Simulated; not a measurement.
# Migration path: V_H in MgH₂

An H vacancy in MgH₂ (Pbcn), in a supercell of 192 atoms with charge +1. A path for an H atom between two relaxed sites was found by the nudged elastic band method with three images, the highest of which climbs to the saddle (PBEsol). Points are images; the line only guides the eye.

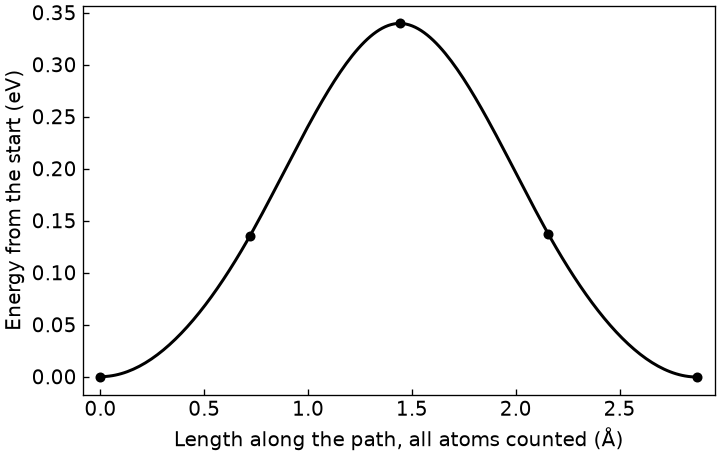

The barrier is 0.34 eV, the same both ways to within 0.01 eV. At the highest image the moving H atom is 1.97 Å from its nearest neighbour, a Mg atom, against 1.92 Å at the start. With an assumed attempt frequency of 10¹³ per second, that means about 2.0 × 10⁷ hops per second at 300 K. No image-charge correction is applied; it largely cancels along a path at fixed charge. Whether MgH₂ takes this structure at room conditions isn't tested here.

Unless a measurement is named, the values are calculated.

Measured cost: 11 s on 1 × NVIDIA GB200 (shared by up to 2 runs) with 32 threads of Arm Neoverse V2, shared host (nudged elastic band, PBEsol, Mg64H127, 191 atoms, charge +1, k-mesh 1×1×1, cutoff 420 eV).
